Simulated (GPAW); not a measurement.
Two runs on WSe2 (P6_3/mmc).

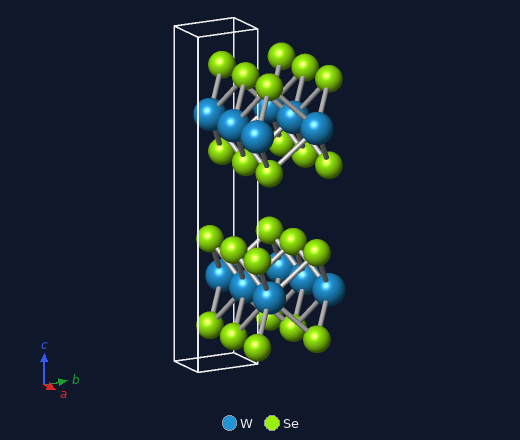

The structure (tungsten blue, selenium green). 3×2×1 cells are drawn.

The database entry behind the starting cell differs from later determinations by our own check (a about 0.2 % long), so it need not match the best structure at ambient conditions.

```cif
data_structure
_symmetry_space_group_name_H-M 'P 1'
_symmetry_Int_Tables_number 1
_cell_length_a 3.2900
_cell_length_b 3.2900
_cell_length_c 12.9700
_cell_angle_alpha 90.000
_cell_angle_beta 90.000
_cell_angle_gamma 120.000
_cell_volume 121.58
loop_
_atom_site_label
_atom_site_type_symbol
_atom_site_fract_x
_atom_site_fract_y
_atom_site_fract_z
_atom_site_occupancy
W1 W 0.33333 0.66667 0.25000 1
W2 W 0.66667 0.33333 0.75000 1
Se3 Se 0.33333 0.66667 0.62100 1
Se4 Se 0.66667 0.33333 0.12100 1
Se5 Se 0.33333 0.66667 0.87900 1
Se6 Se 0.66667 0.33333 0.37900 1
```

The cell and positions come from the Crystallography Open Database and are kept as given unless a step says otherwise. Spin-orbit coupling is left out unless a run names it.

The first (GPAW, G0W0 on PBE, PAW, 6×6×1 mesh, 276 bands, screening to 100 eV, Godby-Needs plasmon pole) moved the gap on the mesh from 0.97 eV to 1.25 eV.

**Question.** What gap does the second give (GPAW, G0W0 with rALDA vertex on PBE, PAW, 6×6×1 mesh, 128 bands, screening to 60 eV, Godby-Needs plasmon pole)?

1.23 eV, that is −0.02 eV from the first. 

These stock PAW sets were not made for GW; the filled d or f shell of Se and W lies in the frozen core, which bears on start and correction.

In the G0W0 with rALDA vertex run levels were corrected at 3 k points alone, so a gap called «on the mesh» is the least over those, and an edge elsewhere would be missed.

Wall times in the study that this comes from, which may hold more runs than are used here (GPAW, PBE, WSe2, 6 atoms, k-mesh 6×6×1, cutoff 450 eV), all on 4 MPI ranks of Arm Neoverse V1, shared host:

| run | bands | screening cutoff | frequencies | wall time |
| --- | --- | --- | --- | --- |
| states at fixed density | 286 | – | – | 41 s |
| GW | 276 | 100 eV | plasmon pole | 14 min |
| GW | 128 | 60 eV | plasmon pole | 2.8 min |

Each time is that of one step. Some steps read the files of earlier runs, which need not all be listed here.

[Paths, hosts, dates, memory and timing lines, banners, echoed tables and standing remarks are left out of the program output.]

[Logs are printed without paths, hosts, clocks, repeated set-up lines and the standing remarks that a program may print on its own settings, such as how far it seeks lower states.]

[Runs of the session that timed out or met a known fault of the program may be left out.]

[Hosts, paths, dates, database ids (printed as entryN), source tags and the programs' standing remarks are cut or masked in the printed files.]
